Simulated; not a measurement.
# Na2Au: structure and electronic properties, part 3 of 3

The task, for Na2Au: find the equilibrium cell and compute bands, density of states and charges.

DFT r2SCAN, scalar-relativistic, plane waves, PAW. Earlier steps stand in the parts before.

**4. Electronic structure at the relaxed geometry**

Contents of input.yaml:

```yaml
crystal:
  lattice:
    - [-3.6384817341, 3.6384817341, 2.8180335934]
    - [3.6384817341, -3.6384817341, 2.8180335934]
    - [3.6384817341, 3.6384817341, -2.8180335934]
  atoms:
    - { symbol: Na, position: [0.673862345, 0.173862345, 0.8477246901] }
    - { symbol: Na, position: [0.173862345, 0.326137655, 0.5] }
    - { symbol: Na, position: [0.326137655, 0.826137655, 0.1522753099] }
    - { symbol: Na, position: [0.826137655, 0.673862345, 0.5] }
    - { symbol: Au, position: [0.25, 0.25, 0.0] }
    - { symbol: Au, position: [0.75, 0.75, 0.0] }
basis:
  ecutwfc: 500
kpoints:
  mp_grid: { grid: [8, 8, 8] }
  band_path:
    path:
      - [[0.0, 0.0, 0.0], [0.0, 0.0, 0.5], [-0.5, 0.5, 0.5], [0.0, 0.0, 0.0], [0.3999657, 0.3999657, -0.3999657]]
      - [[-0.3999657, 0.6000343, 0.3999657], [-0.5, 0.5, 0.5]]
      - [[0.0, 0.0, 0.5], [0.25, 0.25, 0.25], [0.0, 0.5, 0.0], [0.0, 0.0, 0.0]]
    npoints: 14
hamiltonian:
  xc: r2scan
scf:
  occupations: { method: gaussian, width: 0.1 }
  n_extra_bands: 15
output:
  forces: true
  stress: true
  eigenvalues: true
  populations: true
  dos: { projected: true, de: 0.02, nscf_kmesh: { grid: [12, 12, 12] } }
  bader: true
  write_density: true
  write_potential: true
  elf: true
  volumetric_format: npy
```

On the command line:

```bash
> dft run input.yaml --threads 4 --pin off --max-ram 10240MiB --backend cpu --events-out ev --progress --plain --runs-dir out
```

What it wrote:

```text
Warning: RAYON_NUM_THREADS=4 ignored (pool sized by the plan → 4); use --threads N
scf.n_extra_bands = 15 over 37 filled bands (N_el = 74.0): the run solves 52 bands
Engine: dft, x86_64-unknown-linux-gnu
Pseudopotentials: kind: paw
Pseudopotential: Na, paw, valence charge 9, recommended cutoff 500 eV (meta_gga), Na.paw
Pseudopotential: Au, paw, valence charge 19, recommended cutoff 500 eV (meta_gga), Au.paw
Functional definition: r2SCAN
  parameter k0 = 0.174
  parameter k1 = 0.065
  parameter a1 = 4.9479
  exchange = r2scan_x(k0 = k0, k1 = k1, a1 = a1)
  correlation = r2scan_c
Crystal: 6 atoms, lattice volume = 149.227 Å³
Basis set: ecut = 500 eV, 3791 PW (Γ), exchange–correlation on 180×180×180 points (64 copies of the dense FFT grid, shifted against one another)
Bands: 52, of which v1, the nominal top of the filled ones, is band 37 counted from 1 (36 counted from 0)
Symmetry: 16 space group operations
Space group: I4/mcm (ITA 140), of the structure as read, at distance tolerance 5.3e-5 Å
k-points: 59 of 512
Non-local potential: Na, projectors of the file, l = 0: 3, l = 1: 2, l = 2: 1
Non-local potential: Au, projectors of the file, l = 0: 3, l = 1: 2, l = 2: 2, l = 3: 1
PAW form: soft (Blöchl's): semilocal exchange-correlation on the pseudo side does not see the compensation charge
PAW frozen core: Na, regenerated for the run's functional (the file was generated under x = pbe(κ = 0.804, μ = 0.2195149727645171), c = pbe(β = 0.06672455060314922))
PAW frozen core: Au, regenerated for the run's functional (the file was generated under x = pbe(κ = 0.804, μ = 0.2195149727645171), c = pbe(β = 0.06672455060314922))
PAW one-centre angular grid: Na, 302 points (default); XC on 339 of its mesh's 2595 points in the sphere
PAW one-centre angular grid: Au, 590 points (default); XC on 160 Gauss nodes
Initial density: superposition of atomic densities (neutral atoms: chi_scale 0, normalization atom), corrected by the library's trained network
Initial wavefunctions: pseudopotential atomic-orbital guess
Functional: x = r2scan, c = r2scan; τ floored in thin density (d = 2e-4 eV/Å³)
SCF iter   1: F=—  HF=-32283.203180 eV  |F-HF|=—  |Δ(HF+E_count)|=         —  Δρ=9.83e-3  dr2=1.80e-1  dr2_τ=2.98e-2  ethr=1.77e-3  ⟨swp⟩=7.2  Hψ=12511  notcnv=0  defer=243
preconditioner: auto → Kerker (q_TF=auto, 2.427 Å⁻¹)  [metal: Δε(μ)=0.040 eV  Ē_g=10.372 eV  σ=0.100 eV  W_gap=0.22  n_scr=34 (ndim 8)  ℏωp=15.5 eV  f_vac=0.001  D(μ)=1.78/eV (n_scr^D=12)]
SCF iter   2: F=—  HF=-32283.193712 eV  |F-HF|=—  |Δ(HF+E_count)|=   9.47e-3  Δρ=3.58e-3  dr2=3.84e-2  dr2_τ=3.69e-3  ethr=2.43e-4  ⟨swp⟩=2.8  Hψ=5497  notcnv=0  defer=494
SCF iter   3: F=—  HF=-32283.189983 eV  |F-HF|=—  |Δ(HF+E_count)|=   3.73e-3  Δρ=1.48e-3  dr2=9.02e-3  dr2_τ=2.33e-4  ethr=5.19e-5  ⟨swp⟩=2.4  Hψ=3663  notcnv=0  defer=494
SCF iter   4: F=—  HF=-32283.189235 eV  |F-HF|=—  |Δ(HF+E_count)|=   7.48e-4  Δρ=5.03e-4  dr2=7.52e-4  dr2_τ=1.89e-5  ethr=1.22e-5  ⟨swp⟩=2.0  Hψ=3159  notcnv=0  defer=494
SCF iter   5: F=—  HF=-32283.189222 eV  |F-HF|=—  |Δ(HF+E_count)|=   1.31e-5  Δρ=2.35e-4  dr2=1.08e-4  dr2_τ=1.04e-5  ethr=1.02e-6  ⟨swp⟩=2.0  Hψ=3337  notcnv=0  defer=494
SCF iter   6: F=—  HF=-32283.189232 eV  |F-HF|=—  |Δ(HF+E_count)|=   1.04e-5  Δρ=9.42e-5  dr2=8.01e-6  dr2_τ=3.98e-7  ethr=1.46e-7  ⟨swp⟩=2.2  Hψ=3908  notcnv=0  defer=494
SCF iter   7: F=—  HF=-32283.189201 eV  |F-HF|=—  |Δ(HF+E_count)|=   3.15e-5  Δρ=2.93e-5  dr2=1.74e-6  dr2_τ=9.64e-8  ethr=1.08e-8  ⟨swp⟩=2.0  Hψ=4819  notcnv=0  defer=494
SCF iter   8: F=—  HF=-32283.189202 eV  |F-HF|=—  |Δ(HF+E_count)|=   1.23e-6  Δρ=6.55e-6  dr2=1.62e-7  dr2_τ=4.80e-9  ethr=2.36e-9  ⟨swp⟩=2.0  Hψ=3371  notcnv=0  defer=494
SCF iter   9: F=-32283.189202 eV  HF=-32283.189202 eV  |F-HF|=1.92e-9  |Δ(HF+E_count)|=   1.04e-7  Δρ=2.59e-6  dr2=3.13e-8  dr2_τ=2.71e-10  ethr=1.35e-10  ⟨swp⟩=18.6  Hψ=23089  notcnv=0
SCF 1 converged in 9 iterations: F = -32283.189202 eV  dr2 = 3.13e-8
NSCF: frozen V_eff on 115 k-points
NSCF: frozen V_eff on 163 k-points
SCF converged after 9 iterations
Free energy (F): -32283.189202 eV
Harris-Foulkes:  -32283.189202 eV  (|F-HF|=1.92e-9)
Internal energy: -32283.181318 eV  (E = F + TS)
E sigma→0 (E₀):  -32283.185260 eV
Entropy (-TS):   -0.007884 eV (-1.314 meV/atom)
Fermi energy:    6.736915 eV
--- Per-component energies (eV) ---
  E_band       = -1790.435701
  E_kinetic    = 1695.556299
  E_local      = -11513.225084  (includes V_loc(G=0)·N_el)
  E_nonlocal   = 611.321623
  E_hartree    = 4575.075609
  E_xc         = -582.816982
  E_vxc        = -836.323075  (∫ρ·V_xc dr)
  E_paw        = -20531.806086  (= ΣΔE_a)
  E_vpaw       = -961.273603  (= ΣTr[D̂ρ^β])
  E_aug_tail   = 0.001449  (compensation charges beyond the density's cutoff)
  E_vtau       = 63.362723  (kinetic-family band-sum trace: ∫τ·v_τ [+ j·A + Jᵃ·Aᵃ] dr)
  E_ewald      = -6536.830431
  E_core_change = -0.457717  (= ΣΔE_core)
  E_smearing   = -0.007884  (= −TS)
  E_closure    = -0.000000  (closes the sum)
  Σ components = -32283.189202   (vs F -32283.189202, Δ=0.00e0)
--- Forces (eV/Å), atoms counted from 1 ---
  atom   1  Na     0.00402724     0.00402724    -0.00000000
  atom   2  Na    -0.00402724     0.00402724    -0.00000000
  atom   3  Na    -0.00402724    -0.00402724     0.00000000
  atom   4  Na     0.00402724    -0.00402724     0.00000000
  atom   5  Au    -0.00000000     0.00000000     0.00000000
  atom   6  Au     0.00000000    -0.00000000     0.00000000
  max |Σ_I F_I| component: 8.67e-19 eV/Å
--- Stress (GPa, compression-positive) ---
        0.008422       0.000000       0.000000
        0.000000       0.008422      -0.000000
       -0.000000      -0.000000      -0.038042
  P = ⅓ Tr σ = -0.0071 GPa (-0.071 kbar)
--- Band table (eV; the first three rows and the last of 59) ---
  k-point 0: bands = ["-100.9393", "-100.9328", "-51.8608", "-51.7766", "-51.7766", "-51.7619", "-51.7619", "-51.6958", "-48.3470", "-48.3450", "-48.3412", "-48.3412", "-18.8151", "-18.8151", "-18.8070", "-18.8009", "-18.7793", "-18.7793", "-18.7683", "-18.7534", "-18.7256", "-18.7256", "-18.7200", "-18.7138", "0.0094", "1.4716", "1.5477", "1.5477", "2.1055", "2.3347", "2.6528", "2.6890", "3.1986", "3.5598", "3.5598", "7.5408", "7.5872", "7.5872", "8.0763", "8.6219", "9.5829", "9.5829", "10.2108", "10.8038", "12.3891", "12.3891", "12.6008", "15.4050", "15.4473", "15.4473", "15.7174", "20.3226"]
  k-point 1: bands = ["-100.9393", "-100.9328", "-51.8608", "-51.7767", "-51.7766", "-51.7619", "-51.7619", "-51.6958", "-48.3469", "-48.3450", "-48.3413", "-48.3412", "-18.8156", "-18.8152", "-18.8060", "-18.8013", "-18.7796", "-18.7791", "-18.7674", "-18.7538", "-18.7263", "-18.7260", "-18.7196", "-18.7140", "0.0391", "1.5197", "1.5453", "1.5585", "2.1196", "2.3229", "2.6579", "2.6805", "3.1781", "3.5598", "3.5599", "6.4737", "7.6632", "8.0067", "8.4551", "8.4849", "9.2995", "9.9385", "10.4255", "11.2509", "12.0911", "12.3074", "12.8999", "14.7210", "14.8845", "16.6348", "16.7164", "19.4091"]
  k-point 2: bands = ["-100.9393", "-100.9328", "-51.8608", "-51.7767", "-51.7766", "-51.7619", "-51.7619", "-51.6958", "-48.3465", "-48.3451", "-48.3414", "-48.3412", "-18.8167", "-18.8156", "-18.8045", "-18.8005", "-18.7812", "-18.7787", "-18.7652", "-18.7550", "-18.7279", "-18.7267", "-18.7188", "-18.7147", "0.1084", "1.5395", "1.5848", "1.6557", "2.1695", "2.2950", "2.6581", "2.6703", "3.1329", "3.5598", "3.5600", "5.4202", "7.7593", "7.9578", "8.3046", "8.8930", "9.0290", "10.7383", "10.7519", "11.6550", "11.9487", "12.1443", "13.4637", "14.8729", "14.9315", "17.5537", "17.8551", "17.9910"]
  k-point 58: bands = ["-100.9393", "-100.9328", "-51.8609", "-51.7768", "-51.7768", "-51.7619", "-51.7619", "-51.6958", "-48.3452", "-48.3452", "-48.3418", "-48.3417", "-18.8285", "-18.8068", "-18.8041", "-18.7890", "-18.7890", "-18.7808", "-18.7592", "-18.7592", "-18.7418", "-18.7188", "-18.7188", "-18.7148", "0.3013", "1.6126", "1.6126", "2.0961", "2.3478", "2.5183", "2.5837", "2.7086", "2.8919", "3.5599", "3.5599", "5.4572", "5.4572", "6.6937", "6.9231", "7.5762", "11.6643", "11.6643", "12.3482", "12.4394", "14.2665", "14.9185", "14.9185", "15.5510", "16.7924", "16.7924", "17.4626", "17.4626"]
--- Löwdin populations: 6 sites ---
  site symbol       q [e]
     0     Na      8.7620
     1     Na      8.7620
     2     Na      8.7620
     3     Na      8.7620
     4     Au     19.2818
     5     Au     19.2818
  spilling = 0.005251 (of n_electrons = 74.000000)
--- Bader charges: 6 sites ---
  site symbol  charge [e]  shift [e] shared [e]
     0     Na      0.7156     0.0000     0.7055
     1     Na      0.7156     0.0000     0.7055
     2     Na      0.7156     0.0000     0.7055
     3     Na      0.7156     0.0000     0.7055
     4     Au     -1.4113     0.0001    -1.4113
     5     Au     -1.4108     0.0001    -1.4108
  maxima off the nuclei: 2, with 0.0402 electrons
  on the straight line to a nucleus their density falls by 5.5e-4 of itself; PAW files or a low cutoff
  can make one that falls by little (a run on other files and one at a higher cutoff tell): if they did, read the shared
  charge, to which what the maxima have on the atom's side is counted
  estimated error of the sums over rays = 3.3e-4 e
```

Run time: 1.9 min. Hardware: 4 threads of Intel Xeon at 2.50GHz (Skylake/Cascade Lake), shared host; peak memory 1.4 GiB.

Site by site:

```tsv
atom	Löwdin electrons	Bader charge (e)	Bader volume (Å³)
Na1	8.76	+0.72	12.7
Na2	8.76	+0.72	12.7
Na3	8.76	+0.72	12.7
Na4	8.76	+0.72	12.7
Au5	19.28	-1.41	48.5
Au6	19.28	-1.41	48.5
```

The Löwdin counts miss 0.39 of the 74 electrons, which the atomic orbitals do not span, so they are no charges.

bands.tsv at the labelled points (eV, zero at the Fermi level; the bands nearest the Fermi level):

```tsv
point	band 34	band 35	band 36	band 37	band 38	band 39	band 40	band 41
Γ	-3.18	-3.18	0.80	0.85	0.85	1.34	1.89	2.85
X	-3.18	-3.18	-2.51	0.84	1.43	1.57	1.78	2.94
M	-3.18	-3.18	-1.28	-1.28	-0.04	0.19	0.84	4.93
Γ	-3.18	-3.18	0.80	0.85	0.85	1.34	1.89	2.85
Z	-3.49	-3.49	-1.79	-0.91	-0.91	0.12	2.98	3.75
Z0	-3.49	-3.49	-1.79	-0.91	-0.91	0.12	2.98	3.75
M	-3.18	-3.18	-1.28	-1.28	-0.04	0.19	0.84	4.93
X	-3.18	-3.18	-2.51	0.84	1.43	1.57	1.78	2.94
P	-4.27	-4.02	-4.02	-0.89	-0.89	3.36	3.36	4.49
N	-4.26	-4.14	-4.14	0.16	0.16	1.19	1.19	3.89
Γ	-3.18	-3.18	0.80	0.85	0.85	1.34	1.89	2.85
```

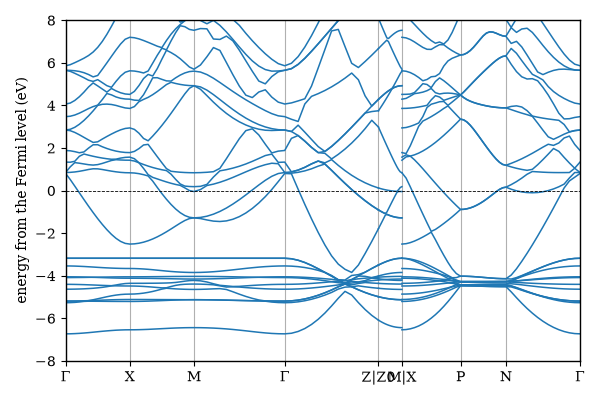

Bands along the path. Deeper bands lie below the window drawn.

Counts of states by energy window (eV from the Fermi level), total and by projection:

```
from  to  total  Na 3s  Au 6s  Au 5d
  -6  -5   2.64   0.16   0.31   2.16
  -5  -4  13.87   0.55   0.77  12.48
  -4  -3   5.08   0.15   0.65   4.24
  -3  -2   0.56   0.21   0.21   0.10
  -2  -1   1.26   0.82   0.22   0.12
  -1   0   1.62   1.04   0.26   0.11
   0   1   1.92   1.11   0.19   0.07
   1   2   2.41   0.84   0.23   0.08
   2   3   2.36   0.51   0.17   0.04
   3   4   2.13   0.29   0.14   0.03
   4   5   2.51   0.36   0.11   0.02
   5   6   2.67   0.27   0.07   0.01
```

A further 49 or so states lie below the table's range.

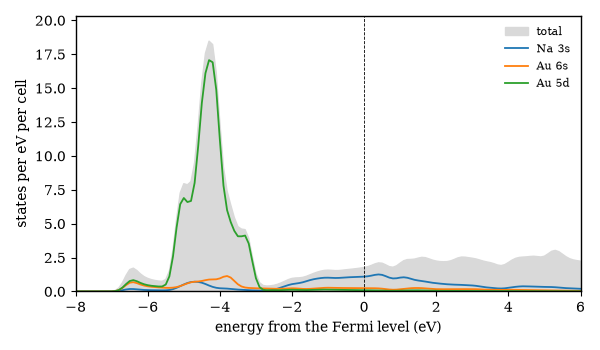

Total and projected density of states, smoothed over about 0.40 eV.

Axes a, b and c in the maps are those of this run's conventional cell (a, b, c = 7.277, 7.277, 5.636 Å).

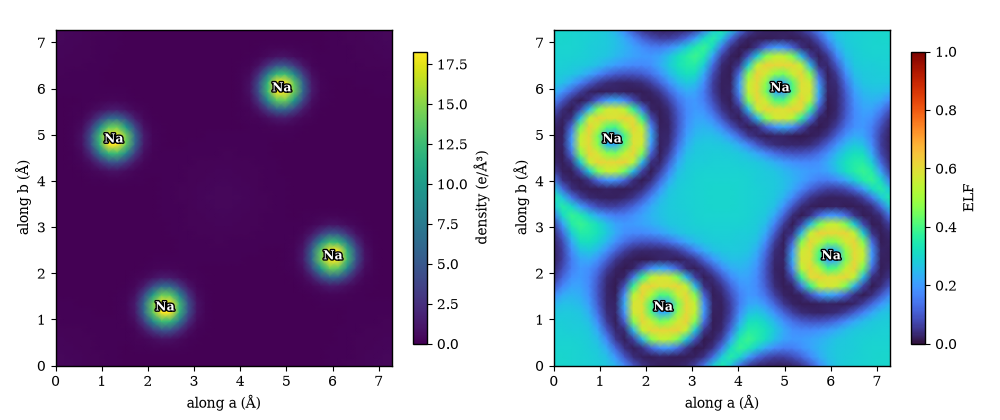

Density (left) and ELF (right) in a lattice plane of the grid's cell (edges 7.28 and 7.28 Å, at 0.000 of the third edge), which holds Na. Only atoms in the plane are labelled. Both are smooth fields of the valence electrons: close to the nuclei they are not physical.

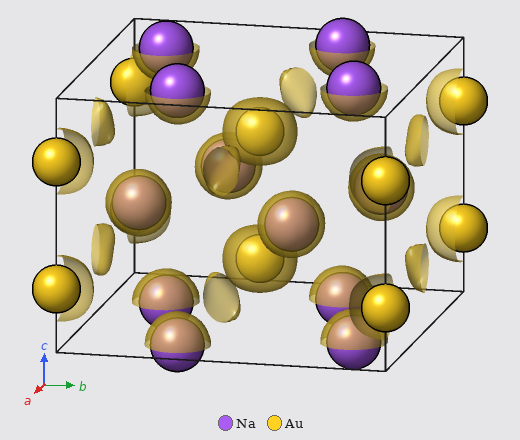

Surface of ELF = 0.48, drawn in one cell.

Maxima of ELF outside the ion cores: 0.54 between the atoms, 2.3 Å from Na.

**5. Results**

The summary covers parts 1 to 3. Changes of volume or cell count from the first structure of part 1.

| quantity | value |
| --- | --- |
| relaxed cell (conventional) | a = 7.277 Å, b = 7.277 Å, c = 5.636 Å, α = 90.00°, β = 90.00°, γ = 90.00° |
| space group (0.01 Å) | I4/mcm (No. 140) |
| volume | 24.87 Å³/atom |
| formation energy (elements from runs with the same settings, not shown) | -0.29 eV/atom |
| gap | none (metal) |
| states at the Fermi level | 1.78 per eV per cell |
| Bader charges | Na +0.72, Au -1.41 e |

What this shows: The relaxed volume is 1.8 % smaller than at the start. The start is a reported cell, which holds thermal expansion that this zero-temperature run lacks. Against the measured lattice constant a of Na2Au, 7.415 Å (quoted in “Na-Au intermetallic compounds formed under high pressure at room temperature”, 2011, arxiv:1107.1193), the calculated 7.277 Å is off by -1.9 %. Against the measured lattice constant c of Na2Au, 5.522 Å (quoted in “Na-Au intermetallic compounds formed under high pressure at room temperature”, 2011, arxiv:1107.1193), the calculated 5.636 Å is off by +2.1 %. That is the cell relaxed with r2SCAN, without thermal expansion or zero-point motion. There is no gap at this level. Of the projected weight within 0.25 eV of the Fermi level, the largest part is Na 3s (76 %). The projections leave out shells that the potentials don't hold, such as empty d states. Charge transfer between the atoms is strong (Bader charges up to 1.4 e). Spin-orbit coupling is left out, which matters for the bands of Au.
